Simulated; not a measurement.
# From density of states to photoemission: W

Tungsten (W) (space group Im3̄m, No. 229), a = 3.135 Å. Calculated with the LDA functional and spin–orbit coupling (a plane-wave cutoff of 420 eV and 20 × 20 × 20 k-points); the density of states was taken on 32 × 32 × 32 k-points. Each shell's density of states is weighted with its atomic cross section and broadened (Gaussian of 0.35 eV, Lorentzian of 0.1 eV growing by 0.05 eV per eV of depth).

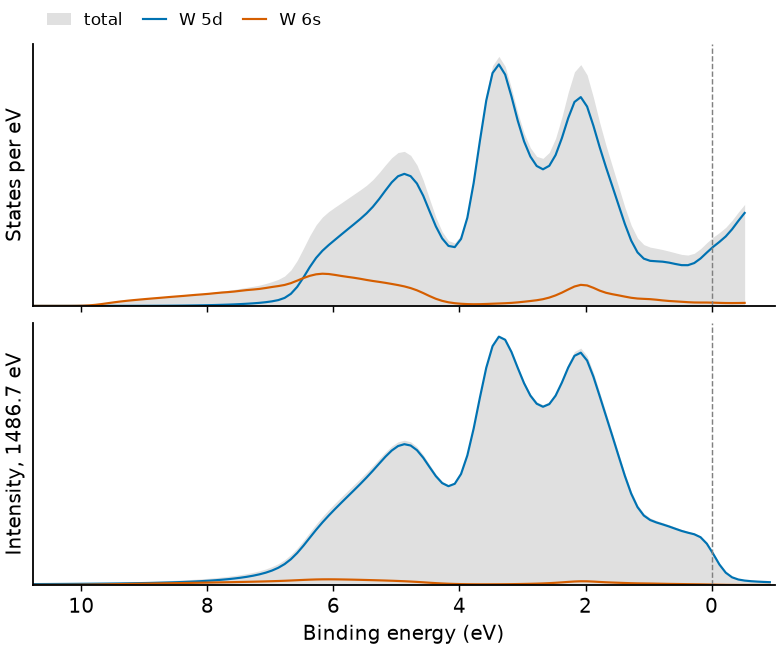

Of the filled states in the plot 82 % are W 5d, but they give 97 % of the intensity that these states yield at 1486.7 eV, since their cross section per electron is the larger one. In the plot the spectrum peaks at 2.1 eV (W 5d, 98 %), 3.4 eV (W 5d, 100 %) and 4.9 eV (W 5d, 97 %).

Kohn–Sham levels stand in for ionisation energies here, which is an approximation.

Measured cost: 13 s on 4 threads of Arm Neoverse V2, shared host (SCF and DOS, LDA, spin-orbit, W, 1 atom, k-mesh 20×20×20, cutoff 420 eV, dense mesh 32×32×32).
